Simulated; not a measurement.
**C₅H₉AlO₄: single points with varied inputs**

Aim: run C₅H₉AlO₄ under a spread of inputs, and see what each costs and gives.

Computed with an electronic-structure code, Gaussian basis. Level: the settings change from run to run.

## (1) The relaxed structure

An earlier PBE0-D4 in a triple-zeta def2 set relaxation fixed the geometry.

SMILES `CC1=CC(C)=[O+][Al-]([OH])([OH])[O]1`, 19 atoms, charge 0, spin multiplicity 1.

Atoms are counted from 1 here; the program's logs count them from 0.

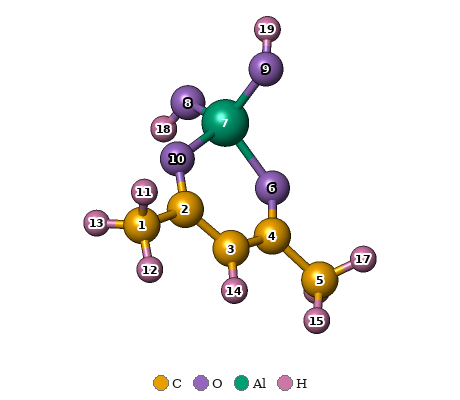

The structure; carbon amber, oxygen purple, aluminium teal, hydrogen pink; atoms are numbered from 1 in the order of the file.

## (2) SPW92/x2c-TZVPPall

Options: charge -1, multiplicity 2, a grid of angular degree 23, relativity set to scalar.

in.yaml

```yaml
crystal:
  periodic: [false, false, false]
  atoms:
    - {symbol: C, position_ang: [2.188687, -1.133510, -1.343641]}
    - {symbol: C, position_ang: [1.085172, -0.522907, -0.548479]}
    - {symbol: C, position_ang: [-0.200015, -0.417601, -1.080362]}
    - {symbol: C, position_ang: [-1.269771, 0.125099, -0.368479]}
    - {symbol: C, position_ang: [-2.629964, 0.192439, -0.975323]}
    - {symbol: O, position_ang: [-1.171839, 0.584114, 0.815444]}
    - {symbol: Al, position_ang: [0.350527, 0.785577, 1.791011]}
    - {symbol: O, position_ang: [0.258379, 0.026663, 3.312923]}
    - {symbol: O, position_ang: [0.800478, 2.427699, 1.773107]}
    - {symbol: O, position_ang: [1.402904, -0.124394, 0.618655]}
    - {symbol: H, position_ang: [2.981365, -0.392286, -1.472897]}
    - {symbol: H, position_ang: [1.854876, -1.484580, -2.318113]}
    - {symbol: H, position_ang: [2.618900, -1.964144, -0.779196]}
    - {symbol: H, position_ang: [-0.377294, -0.783994, -2.080722]}
    - {symbol: H, position_ang: [-2.662338, -0.239161, -1.973791]}
    - {symbol: H, position_ang: [-3.337498, -0.327493, -0.325144]}
    - {symbol: H, position_ang: [-2.945552, 1.237920, -1.017363]}
    - {symbol: H, position_ang: [0.019238, -0.886755, 3.444649]}
    - {symbol: H, position_ang: [0.992046, 2.893015, 2.584122]}
basis:
  gaussian: {orbitals: x2c-TZVPPall, final_grid: {core_spheres: 8, valence_spheres: 7, degree: 23}}
total_charge: -1
magnetization: {spin_polarized: true, initial_magnetization: 1}
hamiltonian: {xc: {name: SPW92}, pseudopotentials: {relativity: scalar}}
output: {forces: true}
```

Launch:

```console
> dft run in.yaml --threads 4 --pin off --events-out ev --progress --plain --max-ram 46080MiB --backend cuda --devices 0, --max-vram 37GiB
```

The log of the run (excerpt; [...] marks lines left out):

```text
Functional definition: SPW92
  name "SPW92"
  cite "Dirac, Proc. Camb. Phil. Soc. 26, 376 (1930) doi:10.1017/S0305004100016108"
  cite "Slater, Phys. Rev. 81, 385 (1951) doi:10.1103/PhysRev.81.385"
  cite "Perdew & Wang, Phys. Rev. B 45, 13244 (1992) doi:10.1103/PhysRevB.45.13244"
[...]
2302 factors; their error is unknown
[...]
mean field -20012.72587841 eV, -735.4541109189 hartree, gradient 5.7e-5 eV, S^2 0.753092; 2 other end points of the search recorded, 0 dependent functions left out
[...]
reference -20012.72593335 eV, -735.4541129378 hartree; 43, 42 occupied and 404, 405 virtual orbitals, 2302 factors
Total energy: -20012.72593335 eV, -735.4541129378 hartree
Relativity: scalar
Atom 0 at     2.188687    -1.133510    -1.343641 Å, force    -0.551011     0.411820     0.517664 eV/Å
Atom 1 at     1.085172    -0.522907    -0.548479 Å, force    -0.821233    -1.028709    -2.940121 eV/Å
Atom 2 at    -0.200015    -0.417601    -1.080362 Å, force     0.126346     0.235945     0.802837 eV/Å
Atom 3 at    -1.269771     0.125099    -0.368479 Å, force    -0.241135    -1.184272    -2.985934 eV/Å
Atom 4 at    -2.629964     0.192439    -0.975323 Å, force     0.750600     0.050810     0.419663 eV/Å
Atom 5 at    -1.171839     0.584114     0.815444 Å, force     0.440827     1.225420     3.205316 eV/Å
Atom 6 at     0.350527     0.785577     1.791011 Å, force    -0.438241    -1.028028    -2.032235 eV/Å
Atom 7 at     0.258379     0.026663     3.312923 Å, force     0.210643     0.616156     0.555078 eV/Å
Atom 8 at     0.800478     2.427699     1.773107 Å, force     0.042726     0.189850    -0.109183 eV/Å
Atom 9 at     1.402904    -0.124394     0.618655 Å, force     0.702650     1.154154     3.185328 eV/Å
Atom 10 at     2.981365    -0.392286    -1.472897 Å, force     0.534631     0.251544    -0.157832 eV/Å
Atom 11 at     1.854876    -1.484580    -2.318113 Å, force    -0.154692    -0.110421    -0.334612 eV/Å
Atom 12 at     2.618900    -1.964144    -0.779196 Å, force     0.344954    -0.470344     0.169675 eV/Å
Atom 13 at    -0.377294    -0.783994    -2.080722 Å, force    -0.082140    -0.172514    -0.453511 eV/Å
Atom 14 at    -2.662338    -0.239161    -1.973791 Å, force     0.028113    -0.159977    -0.349016 eV/Å
Atom 15 at    -3.337498    -0.327493    -0.325144 Å, force    -0.509374    -0.236181     0.234144 eV/Å
Atom 16 at    -2.945552     1.237920    -1.017363 Å, force    -0.347559     0.494575    -0.089149 eV/Å
Atom 17 at     0.019238    -0.886755     3.444649 Å, force    -0.136577    -0.472093    -0.103412 eV/Å
Atom 18 at     0.992046     2.893015     2.584122 Å, force     0.100472     0.232264     0.465300 eV/Å
Dipole moment:    -0.067920    -0.248255    -0.008554 e Å
```

It took 9 s on 1 × H100 (card shared with other runs) with 4 threads of AMD EPYC 7R13, shared host.

Largest force 3.460 eV/Å, ⟨S²⟩ 0.753.

## (3) RPBE/ANO-RCC-VTZP

Options: charge +1, multiplicity 2.

Edit in.yaml of step 2 so:

```diff
@@ -23,6 +23,5 @@
 basis:
-  gaussian: {orbitals: x2c-TZVPPall, final_grid: {core_spheres: 8, valence_spheres: 7, degree: 23}}
-total_charge: -1
+  gaussian: {orbitals: ANO-RCC-VTZP}
+total_charge: 1
 magnetization: {spin_polarized: true, initial_magnetization: 1}
-hamiltonian: {xc: {name: SPW92}, pseudopotentials: {relativity: scalar}}
-output: {forces: true}
+hamiltonian: {xc: {name: RPBE}}
```

Same command.

The log of the run (excerpt; [...] marks lines left out):

```text
Functional definition: RPBE
  name "RPBE"
  cite "Hammer, Hansen & Nørskov, Phys. Rev. B 59, 7413 (1999) doi:10.1103/PhysRevB.59.7413"
  cite "Perdew, Burke & Ernzerhof, Phys. Rev. Lett. 77, 3865 (1996) doi:10.1103/PhysRevLett.77.3865"
[...]
2785 factors; their error is unknown
[...]
mean field -20139.32162940 eV, -740.1064189579 hartree, gradient 1.2e-5 eV, S^2 0.754576; 8 other end points of the search recorded, 0 dependent functions left out
reference -20139.32171110 eV, -740.1064219605 hartree; 42, 41 occupied and 388, 389 virtual orbitals, 2785 factors
Total energy: -20139.32171110 eV, -740.1064219605 hartree
Relativity: scalar
```

It took 27 s on 1 × H100 (card shared with other runs) with 4 threads of AMD EPYC 7R13, shared host; peak host memory 1.3 GiB.

⟨S²⟩ 0.755.

## (4) RPA/aug-cc-pVTZ

Set apart from the defaults: multiplicity 3, high accuracy.

Edit in.yaml of step 3 so:

```diff
@@ -23,5 +23,6 @@
 basis:
-  gaussian: {orbitals: ANO-RCC-VTZP}
-total_charge: 1
-magnetization: {spin_polarized: true, initial_magnetization: 1}
-hamiltonian: {xc: {name: RPBE}}
+  gaussian: {orbitals: aug-cc-pVTZ}
+magnetization: {spin_polarized: true, initial_magnetization: 2}
+hamiltonian: {xc: {name: HF}}
+correlation: {method: rpa}
+accuracy: high
```

Launched as before.

The log of the run:

```text
Functional definition: HF
  name "HF"
  cite "Fock, Z. Phys. 61, 126 (1930) doi:10.1007/BF01340294"
  parent pbe
  exchange = exact_x
  correlation = 0
10150 factors; integrals over basis functions are off by at most 2.0e-8 eV
mean field evaluation 1: about -20024.4682 eV, gradient 5.2e1 eV
mean field evaluation 2: about -20024.4777 eV, gradient 5.2e1 eV
mean field evaluation 4: about -20035.1847 eV, gradient 4.9e0 eV
mean field evaluation 8: about -20035.3608 eV, gradient 2.6e-1 eV
mean field evaluation 16: about -20032.2793 eV, gradient 3.8e0 eV
mean field -20035.36163631 eV, -736.2859596784 hartree, gradient 2.6e-8 eV, S^2 2.023006; 1 other end points of the search recorded, 0 dependent functions left out
14 core orbitals not correlated: weight in the atoms' cores, before any rotation towards them, 1.000 or more for the frozen orbitals, at most 0.000 for the correlated occupied ones
reference -20035.36163631 eV, -736.2859596784 hartree; 29, 27 occupied and 628, 630 virtual orbitals, 10150 factors
Total energy: -20094.21406505 eV, -738.4487465430 hartree
```

Wall time 38 s (1 × H100 (card shared with other runs) with 4 threads of AMD EPYC 7R13, shared host); peak host memory 17 GiB.

⟨S²⟩ 2.023.

## (5) BHLYP/def2-mTZVP

This run has D3(BJ) with three-body dispersion.

Edit in.yaml of step 4 so:

```diff
@@ -23,6 +23,4 @@
 basis:
-  gaussian: {orbitals: aug-cc-pVTZ}
-magnetization: {spin_polarized: true, initial_magnetization: 2}
-hamiltonian: {xc: {name: HF}}
-correlation: {method: rpa}
-accuracy: high
+  gaussian: {orbitals: def2-mTZVP}
+hamiltonian: {xc: {name: BHLYP}, dispersion: d3bjatm}
+output: {forces: true}
```

Launch:

```console
> dft run in.yaml --threads 4 --pin off --events-out ev --progress --plain --max-ram 46080MiB --backend cpu
```

The log of the run (excerpt; [...] marks lines left out):

```text
Functional definition: BHLYP
  name "BHLYP"
  cite "Becke, J. Chem. Phys. 98, 1372 (1993) doi:10.1063/1.464304"
  cite "Becke, Phys. Rev. A 38, 3098 (1988) doi:10.1103/PhysRevA.38.3098"
  cite "Lee, Yang & Parr, Phys. Rev. B 37, 785 (1988) doi:10.1103/PhysRevB.37.785"
[...]
2236 factors; integrals over basis functions are off by at most 1.1e-3 eV
[...]
mean field -20120.44172190 eV, -739.4125951545 hartree, gradient 5.4e-5 eV, S^2 0.000000; 0 other end points of the search recorded, 0 dependent functions left out
[...]
reference -20120.44197132 eV, -739.4126043205 hartree; 42, 42 occupied and 198, 198 virtual orbitals, 2236 factors
Total energy: -20121.08248306 eV, -739.4361426928 hartree
Atom 0 at     2.188687    -1.133510    -1.343641 Å, force     0.188295    -0.062607    -0.061661 eV/Å
[...]
Atom 9 at     1.402904    -0.124394     0.618655 Å, force    -0.214756    -0.022550    -0.205635 eV/Å
Atom 10 at     2.981365    -0.392286    -1.472897 Å, force    -0.228992    -0.208606     0.025946 eV/Å
Atom 11 at     1.854876    -1.484580    -2.318113 Å, force     0.101244     0.097360     0.275853 eV/Å
Atom 12 at     2.618900    -1.964144    -0.779196 Å, force    -0.131250     0.229533    -0.163996 eV/Å
Atom 13 at    -0.377294    -0.783994    -2.080722 Å, force     0.056956     0.118690     0.318081 eV/Å
Atom 14 at    -2.662338    -0.239161    -1.973791 Å, force     0.002476     0.123815     0.283542 eV/Å
Atom 15 at    -3.337498    -0.327493    -0.325144 Å, force     0.204289     0.137848    -0.189386 eV/Å
Atom 16 at    -2.945552     1.237920    -1.017363 Å, force     0.092764    -0.296529     0.000684 eV/Å
Atom 17 at     0.019238    -0.886755     3.444649 Å, force     0.057754     0.215408    -0.012473 eV/Å
Atom 18 at     0.992046     2.893015     2.584122 Å, force    -0.037382    -0.074578    -0.213315 eV/Å
Dipole moment:    -0.253574    -0.673459    -0.908050 e Å
```

Run time: 6.5 s. Hardware: 4 threads of AMD EPYC 7R13, shared host.

Largest force 0.344 eV/Å, dipole 5.57 D.

## (6) PBE0/def2-TZVP

Set apart from the defaults: a grid of angular degree 47, high accuracy, the search for lower states set to light.

Edit in.yaml of step 5 so:

```diff
@@ -23,4 +23,5 @@
 basis:
-  gaussian: {orbitals: def2-mTZVP}
-hamiltonian: {xc: {name: BHLYP}, dispersion: d3bjatm}
-output: {forces: true}
+  gaussian: {orbitals: def2-TZVP, final_grid: {core_spheres: 20, valence_spheres: 16, degree: 47}}
+hamiltonian: {xc: {name: PBE0}}
+accuracy: high
+scf: {lower_state_search: light}
```

Launch:

```console
> dft run in.yaml --threads 4 --pin off --events-out ev --progress --plain --max-ram 46080MiB --backend cuda --devices 0, --max-vram 37GiB
```

The log of the run:

```text
Functional definition: PBE0
  name "PBE0"
  cite "Adamo & Barone, J. Chem. Phys. 110, 6158 (1999) doi:10.1063/1.478522"
  cite "Perdew, Burke & Ernzerhof, Phys. Rev. Lett. 77, 3865 (1996) doi:10.1103/PhysRevLett.77.3865"
  parent pbe
  parameter a = 0.25
  parameter kappa = 0.804
  parameter beta = 0.06672455060314922
  exchange = (1 - a)*pbe_x(kappa = kappa, mu = beta*pi^2/3) + a*exact_x
  correlation = pbe_c(beta = beta)
6871 factors; integrals over basis functions are off by at most 2.0e-7 eV
mean field evaluation 1: about -20089.6412 eV, gradient 1.1e2 eV
mean field evaluation 2: about -20069.9475 eV, gradient 1.5e2 eV
mean field evaluation 4: about -20110.0530 eV, gradient 5.0e0 eV
mean field evaluation 8: about -20110.5007 eV, gradient 1.1e0 eV
mean field evaluation 16: about -20110.5031 eV, gradient 2.1e-4 eV
mean field -20110.50307800 eV, -739.0473567280 hartree, gradient 5.0e-8 eV, S^2 0.000000; 0 other end points of the search recorded, 0 dependent functions left out
reference -20110.50308244 eV, -739.0473568910 hartree; 42, 42 occupied and 328, 328 virtual orbitals, 6871 factors
Total energy: -20110.50308244 eV, -739.0473568910 hartree
```

Wall time 11 s (1 × H100 (card shared with other runs) with 4 threads of AMD EPYC 7R13, shared host); peak host memory 1.6 GiB.

(Continued in part 2 of 2.)
